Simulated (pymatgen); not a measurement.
# X-ray and neutron powder patterns of Sr₂GaSbO₆

Sr₂GaSbO₆ (space group I4/m, No. 87); a = 5.595 Å and c = 8.106 Å (computed by DFT). Both patterns were computed from this one structure by kinematic theory, for Co Kα radiation (1.7903 Å) and neutrons of 1.5402 Å (nuclear scattering alone). The axis d doesn’t depend on the wavelength, so lines of the same planes stand at the same place.

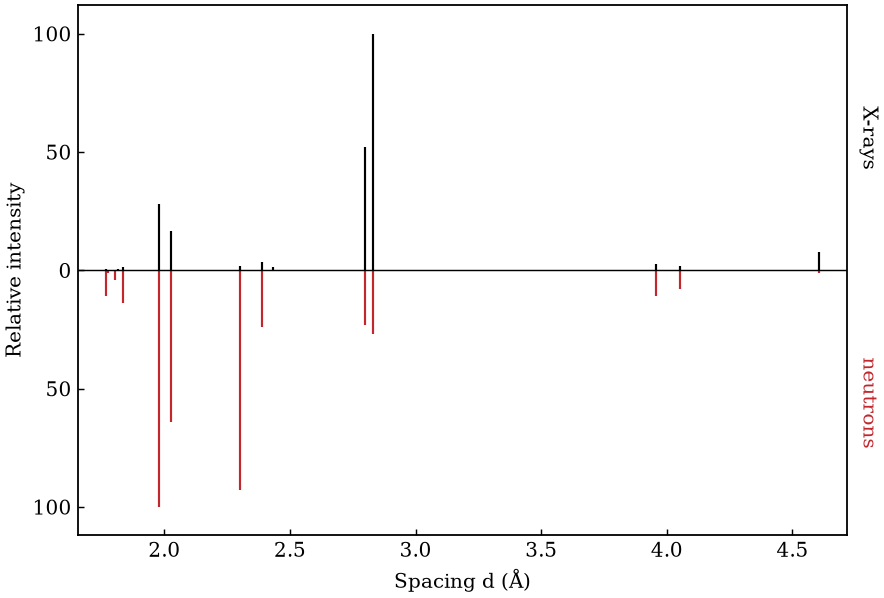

In the range that both cover, (112) (d = 2.831 Å) is the strongest line with X-rays and (220) (d = 1.978 Å) with neutrons. (202) goes from 2 % with X-rays to 93 % with neutrons. (112) goes from 100 % with X-rays to 27 % with neutrons. X-rays scatter from electrons, so Sb with 51 of them outweighs O with 8, and the atoms' scattering falls off towards small d. Neutrons scatter from nuclei, without such a fall-off, and with scattering lengths that have nothing to do with the number of electrons: 5.6 fm for Sb, 7.0 fm for Sr, 7.3 fm for Ga and 5.8 fm for O. The X-ray pattern was computed with B factors of 0.9 to 1.8 Å², the neutron pattern with B factors of 0.8 to 1.5 Å². Both patterns are scaled to their strongest line in the range shown; lines under about 0.5 % are missing.

Wall times of the underlying runs (pymatgen, Sr2GaSbO6), all on 1 thread of Arm Neoverse V1, shared host:

| run | wall time |
| --- | --- |
| X-ray powder pattern | 1.5 s |
| neutron powder pattern | 1.5 s |
